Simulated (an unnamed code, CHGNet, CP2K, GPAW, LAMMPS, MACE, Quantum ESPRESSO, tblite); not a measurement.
# GPAW runs on amorphous Ge (61 atoms)

Aim: run amorphous Ge (61 atoms) in GPAW and see how near its forces come to a plane-wave reference.

Program: GPAW 26.7.0. Level of theory: the method is named at each step. Results are calculated unless marked as measured.

## 1. The starting structure

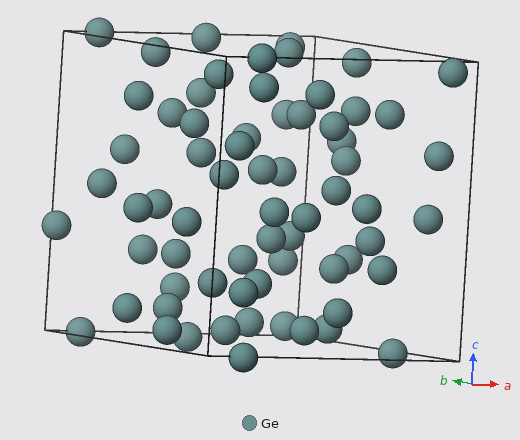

The cell as given, slightly off an axis (germanium teal). Some periodic images of atoms are drawn too.

The cell holds 61 atoms: 61 Ge. Its edges and angles: a = 11.207 Å, b = 11.207 Å, c = 11.207 Å, α = 90.0°, β = 90.0°, γ = 90.0°. 61 atoms (61 Ge) placed at random at 5.23 g/cm³, melted at 3500 K for 10 ps at fixed volume with the Tersoff potential (Tersoff, Phys. Rev. B 39, 5566 (1989)). Quenched from 3500 K to 300 K at 6 K/ps and fixed volume, annealed at 1300 K for 20 ps, held 5 ps.

The yardstick, on the same geometry:

```
method                 : Kohn-Sham DFT, PBE, PAW, plane waves (unnamed code); cutoff 420 eV, Γ point, fermi-dirac smearing of 0.05 eV; PAW set soft_2
r.m.s. force component : 0.4429 eV/Å
longest force          : 1.411 eV/Å
pressure               : 4.803 GPa
SCF cycles             : 10
time                   : 31 s on 4 threads of Arm Neoverse V2, shared host
CPU time               : 2 min
```

## 2. PBE, LCAO dzp, h 0.2 Å

Method: Kohn-Sham DFT, PBE, PAW, atomic orbitals (dzp).

The input, run.py:

```python
import numpy as np
from ase.io import read
from gpaw import GPAW, FermiDirac

atoms = read("structure.xyz")
atoms.calc = GPAW(
    mode="lcao",
    basis="dzp",
    h=0.2,
    xc="PBE",
    kpts={"size": (1, 1, 1), "gamma": True},
    occupations=FermiDirac(0.05),
    maxiter=200,
    symmetry={"point_group": False},
    txt="gpaw.txt",
)
energy = atoms.get_potential_energy(force_consistent=True)
forces = atoms.get_forces()
print(f"energy {energy:.6f} eV")
print("forces (eV/A)")
for i, (a, f) in enumerate(zip(atoms, forces)):
    print(f"{i:4d} {a.symbol:2s} {f[0]:10.5f} {f[1]:10.5f} {f[2]:10.5f}")
print(f"Fermi level {atoms.calc.get_fermi_level():.4f} eV")
for k in range(len(atoms.calc.get_ibz_k_points())):
    for s in range(atoms.calc.get_number_of_spins()):
        e = atoms.calc.get_eigenvalues(kpt=k, spin=s)
        n = np.searchsorted(e, atoms.calc.get_fermi_level())
        print(f"k {k} spin {s} levels about the Fermi level:", np.round(e[max(n - 6, 0):n], 4).tolist(), "|", np.round(e[n:n + 6], 4).tolist())
```

The input, structure.xyz:

```xyz
61
Lattice="11.20750 0.00000 0.00000 0.00000 11.20750 0.00000 0.00000 0.00000 11.20750" Properties=species:S:1:pos:R:3 pbc="T T T"
Ge 1.20514 7.66559 9.10890
Ge 0.09885 11.01731 3.94807
Ge 5.87889 10.59916 9.05454
Ge 2.84760 1.67507 9.96044
Ge 9.84400 2.49457 0.06355
Ge 6.70668 0.06993 5.61989
Ge 10.45929 7.13559 10.56273
Ge 1.03849 3.60254 4.73080
Ge 4.38437 3.65992 2.46531
Ge 4.39939 0.63434 5.20532
Ge 10.10244 11.19282 10.79383
Ge 4.63015 3.17217 5.19378
Ge 9.91315 6.05676 3.27147
Ge 7.58367 9.93702 7.45523
Ge 2.43909 4.19967 10.23514
Ge 8.45292 2.38339 4.24417
Ge 10.70675 1.51525 7.54534
Ge 8.40025 7.78507 3.98371
Ge 1.76765 0.54300 2.35951
Ge 5.34161 1.65064 9.73730
Ge 9.48636 5.51319 8.86838
Ge 5.88360 5.19994 4.05711
Ge 6.16188 7.47731 3.07691
Ge 3.71361 8.30308 3.18663
Ge 0.35965 6.24504 1.26723
Ge 2.75368 7.15599 1.24616
Ge 2.89086 10.96430 6.85171
Ge 2.34136 7.66414 5.07162
Ge 10.04506 6.81842 6.90898
Ge 1.93285 2.94645 2.52359
Ge 3.89561 9.42484 8.36528
Ge 6.86818 7.86408 0.71280
Ge 7.69709 3.75339 0.83776
Ge 1.19853 9.78426 5.64511
Ge 2.73833 9.04434 10.65217
Ge 3.87656 10.82846 3.12734
Ge 7.83886 7.77778 6.37550
Ge 4.03470 5.09011 0.59949
Ge 2.64071 3.70173 6.51638
Ge 7.59521 0.11264 3.33894
Ge 0.66068 3.88979 0.65104
Ge 5.69767 2.26492 0.86298
Ge 1.56445 11.17220 11.18071
Ge 7.03719 5.45581 8.69455
Ge 6.94585 3.01829 8.46850
Ge 11.16458 8.90951 7.48459
Ge 6.84677 2.44929 6.10954
Ge 5.67604 0.02578 1.70791
Ge 9.15899 8.91859 0.52350
Ge 8.19100 4.33103 3.04250
Ge 0.36189 5.93460 5.04954
Ge 6.38413 5.56856 10.99691
Ge 5.25867 9.52660 11.20022
Ge 3.86883 7.24105 7.06442
Ge 5.97707 6.21512 6.54518
Ge 1.92836 1.68594 7.76231
[... 1 atom lines left out ...]
Ge 2.42194 5.61810 8.27192
Ge 9.42136 9.72699 2.90667
Ge 9.73192 10.59983 8.30902
Ge 9.38404 3.00641 8.94986
```

Command:

```sh
OMP_NUM_THREADS=1 python run.py > output.txt
```

Log:

```text
energy -250.340524 eV
forces (eV/A)
   0 Ge   -0.23347    0.03593    0.53433
   1 Ge   -0.50910   -0.08908   -0.44611
   2 Ge    0.23613   -0.69581    0.43217
   3 Ge    0.39052    1.18976   -0.10279
   4 Ge   -0.34732    0.17678    0.45398
   5 Ge    0.36045   -0.38620    0.10893
   6 Ge   -0.18979    0.12151   -0.45402
   7 Ge   -0.19865   -0.03407   -0.35999
   8 Ge   -0.31951   -0.65811    0.18115
   9 Ge   -0.45957   -0.17831    0.08836
  10 Ge    0.22466   -0.64032   -0.32426
  11 Ge    0.60064    0.23468    0.08074
  12 Ge    0.64522    0.00509   -0.83002
  13 Ge   -0.07437    0.22099    0.18787
  14 Ge    0.27391   -1.05416   -0.10107
  15 Ge    0.03375   -1.30928    0.23594
  16 Ge    0.24183   -0.16611   -0.07141
  17 Ge   -0.15008    1.07389    0.65675
  18 Ge    0.13925   -0.29345   -0.32019
  19 Ge   -0.45627    0.11693   -0.20525
  20 Ge    0.08172   -0.32211    0.47193
  21 Ge    0.69802   -0.21607   -0.07870
  22 Ge   -1.03903    0.09896   -0.42026
  23 Ge    0.93830    0.47311   -0.24751
[...]
53 Ge   -0.16563    0.37582    0.35610
  54 Ge    0.47829   -0.48434   -0.39402
  55 Ge   -0.64250    0.46873    0.30362
  56 Ge   -0.15889   -0.02130   -0.15769
  57 Ge   -0.08164   -0.23311   -0.58081
  58 Ge    0.11459    0.07734    0.01536
  59 Ge    0.09257    1.06218    0.97778
  60 Ge    0.22440    0.56210   -0.23262
Fermi level 5.4723 eV
k 0 spin 0 levels about the Fermi level: [4.9141, 4.983, 5.1018, 5.2228, 5.3033, 5.4436] | [5.4964, 5.6689, 5.9088, 6.259, 6.3341, 6.3759]
```

gpaw.txt:

```text
Input parameters:
  mode=LCAO(),
  basis={'default': 'dzp'},
  h=0.2,
  kpts=MonkhorstPack(size=(1, 1, 1), gamma=True),
  maxiter=200,
  occupations=Occupations(name='fermi-dirac', width=0.05, fixmagmom=False),
  symmetry=Symmetry(point_group=False),
  xc=XC(name='PBE')
Unit cell  # Å
| periodic |         x |         y |         z |   lengths |    angles |
|----------|-----------|-----------|-----------|-----------|-----------|
|      yes | 11.207500 |  0.000000 |  0.000000 | 11.207500 | 90.000000 |
|      yes |  0.000000 | 11.207500 |  0.000000 | 11.207500 | 90.000000 |
|      yes |  0.000000 |  0.000000 | 11.207500 | 11.207500 | 90.000000 |
Number of symmetries: 1
Symmetry operations  # r_c * U_cc + t_c -> r_c
|   | kind |            matrix            |
|---|------|------------------------------|
| 0 |  E   |  1, 0, 0,  0, 1, 0,  0, 0, 1 |
BZ-sampling:
  Number of BZ points: 1
  Number of IBZ points: 1
  Monkhorst-Pack size: [1, 1, 1]
  Monkhorst-Pack shift: [0, 0, 0]
[... lines left out ...]
  Fermi-Dirac:
[... lines left out ...]
xc functional:
  name: PBE with 2 nearest neighbor stencil
interpolation: tri-quintic # 5. degree polynomial
convergence criteria:
- Maximum [total energy] change in last 3 cyles: 0.0005 eV / valence electron
- Maximum integral of absolute [dens]ity change: 0.0001 electrons / valence electron
- Maximum integral of absolute [eigenst]ate change: 4e-08 eV^2 / valence electron
maximum number of iterations: 200
SCF iterations
|iter     |      energy | eigst |  dens |
|---------|-------------|-------|-------|
|iter:   1| -250.725810 |      c|       |
|iter:   2| -250.599118 |      c| -1.05 |
|iter:   3| -254.392611 |      c| -1.07 |
|iter:   4| -257.576384 |      c| -1.28 |
|iter:   5| -250.636428 |      c| -1.16 |
|iter:   6| -250.325106 |      c| -1.82 |
|iter:   7| -250.286736 |      c| -2.12 |
|iter:   8| -250.269926c|      c| -2.33 |
|iter:   9| -250.266663c|      c| -2.55 |
|iter:  10| -250.261160c|      c| -2.68 |
|iter:  11| -250.260115c|      c| -3.09 |
|iter:  12| -250.260350c|      c| -3.50 |
|iter:  13| -250.260242c|      c| -3.70 |
|iter:  14| -250.260209c|      c| -4.01c|
Converged in 14 steps
Energy contributions relative to reference atoms: (reference = -3482955.909003)
Energy contributions:
  Kinetic:        1051.014931
  Coulomb:        -937.010105
  Zero:              0.692413
  External:          0.000000
  Xc:             -364.877134
  Entropy:          -0.160629
  Spinorbit:         0.000000
  ----------------------------
  Free energy:    -250.340524
  Extrapolated:   -250.260209
dipole moment: (-10.432153, 44.071506, 51.293631)  # |e|*Ang
Fermi level: 5.472
Eigenvalues  # (at kpt = [0.000, 0.000, 0.000])
| band index |      eig [eV] | occ [0-2] |
|------------|---------------|-----------|
|          0 |        -7.108 |     2.000 |
|        ... |               |           |
|        114 |         4.750 |     2.000 |
|        115 |         4.823 |     2.000 |
[...]
|        129 |         6.649 |     0.000 |
|        ... |               |           |
|        150 |         8.176 |     0.000 |
Gap: 0.053 eV
Transition (v -> c):
  (s=0, k=0, n=121, [0.00, 0.00, 0.00]) -> (s=0, k=0, n=122, [0.00, 0.00, 0.00])
No difference between direct/indirect transitions
```

Banners, paths, timers and routine set-up lines are dropped from the logs unmarked, and long logs keep their key lines alone; longer cuts are marked.

Against the reference:

* r.m.s. force component: 0.4823 eV/Å
* r.m.s. difference of force components: 53.97 meV/Å
* longest difference of force vectors: 156.8 meV/Å
* force difference over r.m.s. force: 12.18 %
* slope of forces against the reference's: 1.085
* correlation of force components: 0.9968

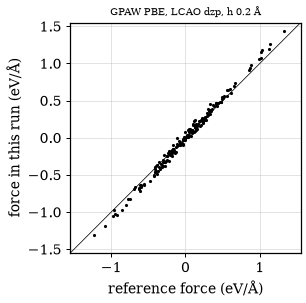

Force components against those of the reference; the line marks equality.

The surroundings of Ge9, which has 5 bonded neighbours where the commonest count for Ge is 4, nearest first, numbered as they follow in the input and with coordinates relative to it.

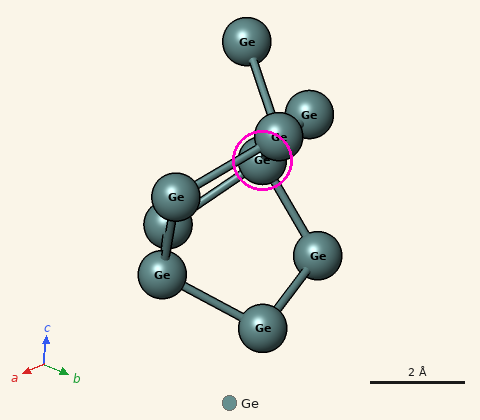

The atoms of the table, within 3.9 Å (arrows a, b, c point along x, y, z); some may hide others; the central atom is ringed.

| atom | x | y | z | distance (Å) | bonds | Fx | Fy | Fz (eV/Å) |
| --- | --- | --- | --- | --- | --- | --- | --- | --- |
| Ge9 | 0.00 | 0.00 | 0.00 | 0.00 | 5 | -0.32 | -0.66 | 0.18 |
| Ge38 | -0.35 | 1.43 | -1.87 | 2.38 | 4 | 0.34 | 1.43 | -0.32 |
| Ge42 | 1.31 | -1.39 | -1.60 | 2.50 | 4 | 0.26 | 0.26 | 0.27 |
| Ge30 | -2.45 | -0.71 | 0.06 | 2.55 | 4 | 0.43 | 0.45 | 0.30 |
| Ge22 | 1.50 | 1.54 | 1.59 | 2.67 | 5 | 0.70 | -0.22 | -0.08 |
| Ge12 | 0.25 | -0.49 | 2.73 | 2.78 | 5 | 0.60 | 0.23 | 0.08 |
| Ge33 | 3.31 | 0.09 | -1.63 | 3.69 | 4 | 0.18 | -1.03 | -0.71 |
| Ge52 | 2.00 | 1.91 | -2.68 | 3.85 | 4 | -0.03 | 0.91 | 0.22 |
| Ge50 | 3.81 | 0.67 | 0.58 | 3.91 | 4 | -0.64 | 1.27 | 0.64 |

Atoms are counted from 1 here, from 0 in the log.

Forces lie 12 % from the reference's.

## 3. PBE, LCAO szp(dzp), h 0.2 Å

Method: Kohn-Sham DFT, PBE, PAW, atomic orbitals (szp(dzp)).

Edit run.py of step 2 so:

```diff
@@ -7,3 +7,3 @@
     mode="lcao",
-    basis="dzp",
+    basis="szp(dzp)",
     h=0.2,
```

structure.xyz is that of step 2.

Log:

```text
energy -240.432524 eV
forces (eV/A)
   0 Ge   -0.16666    0.01206    0.57308
   1 Ge   -0.65129   -0.08174   -0.49559
   2 Ge    0.37323   -0.62749    0.46183
   3 Ge    0.45846    1.23289    0.07507
   4 Ge   -0.37389    0.12100    0.71594
   5 Ge    0.37420   -0.57689    0.14676
   6 Ge   -0.29128    0.13768   -0.61878
   7 Ge   -0.22990   -0.08137   -0.45781
   8 Ge   -0.30116   -0.75734    0.29192
   9 Ge   -0.52620   -0.07244    0.08386
  10 Ge    0.22295   -0.69107   -0.26626
  11 Ge    0.63385    0.24125    0.08958
  12 Ge    0.72204   -0.01341   -1.04372
  13 Ge   -0.09969    0.14861    0.21571
  14 Ge    0.26839   -1.18924   -0.19049
  15 Ge   -0.02105   -1.44986    0.11214
  16 Ge    0.24969   -0.19536   -0.07266
  17 Ge   -0.14615    1.14630    0.76150
  18 Ge    0.15648   -0.33065   -0.38249
  19 Ge   -0.56965    0.22383   -0.29391
  20 Ge    0.23474   -0.39765    0.64979
  21 Ge    0.72199   -0.21435   -0.05369
  22 Ge   -1.15646    0.18294   -0.41781
  23 Ge    1.10161    0.59366   -0.24733
[...]
53 Ge   -0.17016    0.52567    0.39082
  54 Ge    0.50535   -0.75223   -0.56878
  55 Ge   -0.71849    0.56452    0.29618
  56 Ge   -0.14349   -0.04229   -0.13557
  57 Ge   -0.16244   -0.25636   -0.69957
  58 Ge    0.26560    0.01997    0.00186
  59 Ge    0.07856    1.16417    1.13262
  60 Ge    0.26361    0.57691   -0.33841
Fermi level 5.2787 eV
k 0 spin 0 levels about the Fermi level: [4.7094, 4.7621, 4.9003, 5.0194, 5.1149, 5.2462] | [5.305, 5.4908, 5.7468, 6.1424, 6.2139, 6.2579]
```

gpaw.txt:

```text
Input parameters:
  mode=LCAO(),
  basis={'default': 'szp(dzp)'},
  h=0.2,
  kpts=MonkhorstPack(size=(1, 1, 1), gamma=True),
  maxiter=200,
  occupations=Occupations(name='fermi-dirac', width=0.05, fixmagmom=False),
  symmetry=Symmetry(point_group=False),
  xc=XC(name='PBE')
Unit cell  # Å
| periodic |         x |         y |         z |   lengths |    angles |
[... lines left out ...]
  Fermi-Dirac:
[... lines left out ...]
convergence criteria:
- Maximum [total energy] change in last 3 cyles: 0.0005 eV / valence electron
[... lines left out ...]
Converged in 14 steps
[... lines left out ...]
  Free energy:    -240.432524
  Extrapolated:   -240.353824
dipole moment: (-10.036365, 44.697155, 50.659569)  # |e|*Ang
Fermi level: 5.279
Eigenvalues  # (at kpt = [0.000, 0.000, 0.000])
| band index |      eig [eV] | occ [0-2] |
|------------|---------------|-----------|
|          0 |        -7.357 |     2.000 |
|        ... |               |           |
|        114 |         4.557 |     2.000 |
|        115 |         4.613 |     2.000 |
[...]
|        129 |         6.534 |     0.000 |
|        ... |               |           |
|        150 |         8.135 |     0.000 |
Gap: 0.059 eV
Transition (v -> c):
  (s=0, k=0, n=121, [0.00, 0.00, 0.00]) -> (s=0, k=0, n=122, [0.00, 0.00, 0.00])
No difference between direct/indirect transitions
```

Against the reference:

```yaml
r_m_s_force_component: 0.5525 eV/Å
r_m_s_difference_of_force_components: 148.9 meV/Å
longest_difference_of_force_vectors: 447.6 meV/Å
force_difference_over_r_m_s_force: 33.62 %
slope_of_forces_against_the_reference_s: 1.222
correlation_of_force_components: 0.9792
```

This is a coarse setting, run to see what it loses.

Against the first run (12 %), the force difference from the reference is 34 %, with 549 basis functions against 793: the smaller basis costs accuracy.

## 4. LDA, LCAO dzp, h 0.2 Å

Method: Kohn-Sham DFT, LDA, PAW, atomic orbitals (dzp).

Edit run.py of step 3 so:

```diff
@@ -7,5 +7,5 @@
     mode="lcao",
-    basis="szp(dzp)",
+    basis="dzp",
     h=0.2,
-    xc="PBE",
+    xc="LDA",
     kpts={"size": (1, 1, 1), "gamma": True},
```

structure.xyz is that of step 3.

Log:

```text
energy -292.823775 eV
forces (eV/A)
   0 Ge   -0.29754    0.06491    0.51605
   1 Ge   -0.40725   -0.03093   -0.36490
   2 Ge    0.05737   -0.70510    0.43717
   3 Ge    0.34706    1.17204   -0.21995
   4 Ge   -0.32816    0.24998    0.28276
   5 Ge    0.31849   -0.18498    0.05564
[...]
58 Ge   -0.02232    0.09361    0.03632
  59 Ge    0.14097    0.99476    0.87525
  60 Ge    0.16739    0.57187   -0.16695
Fermi level 5.1149 eV
k 0 spin 0 levels about the Fermi level: [4.5821, 4.6526, 4.7677, 4.883, 4.9477, 5.0919] | [5.1361, 5.2787, 5.5309, 5.8603, 5.9314, 5.9776]
```

gpaw.txt:

```text
Input parameters:
  mode=LCAO(),
  basis={'default': 'dzp'},
  h=0.2,
  kpts=MonkhorstPack(size=(1, 1, 1), gamma=True),
  maxiter=200,
  occupations=Occupations(name='fermi-dirac', width=0.05, fixmagmom=False),
[... lines left out ...]
  Fermi-Dirac:
[... lines left out ...]
convergence criteria:
- Maximum [total energy] change in last 3 cyles: 0.0005 eV / valence electron
[... lines left out ...]
Converged in 14 steps
[... lines left out ...]
  Free energy:    -292.823775
[... lines left out ...]
Fermi level: 5.115
[... lines left out ...]
|        ... |               |           |
|        150 |         7.798 |     0.000 |
Gap: 0.044 eV
Transition (v -> c):
  (s=0, k=0, n=121, [0.00, 0.00, 0.00]) -> (s=0, k=0, n=122, [0.00, 0.00, 0.00])
No difference between direct/indirect transitions
```

Numbers from this run, and their distance from the reference:

| Item | Value |
| --- | --- |
| r.m.s. force component | 0.4447 eV/Å |
| r.m.s. difference of force components | 28.46 meV/Å |
| longest difference of force vectors | 109.1 meV/Å |
| force difference over r.m.s. force | 6.425 % |
| slope of forces against the reference's | 1.002 |
| correlation of force components | 0.998 |

Against the first run (12 %), the force difference from the reference is 6.4 %; another functional landing nearer a PBE reference means that errors partly cancel.

(Continued in part 2 of 2.)

[Also dropped from logs without a mark: logging warnings of Python, and SIESTA's first energy breakdown and zero terms.]

[Logs are printed without paths, hosts, clocks, repeated set-up lines and the standing remarks that a program may print on its own settings, such as how far it seeks lower states.]

[Hosts, paths, dates, database ids (printed as entryN), source tags and the programs' standing remarks are cut or masked in the printed files.]

[This study's Quantum ESPRESSO runs used version 7.5.]
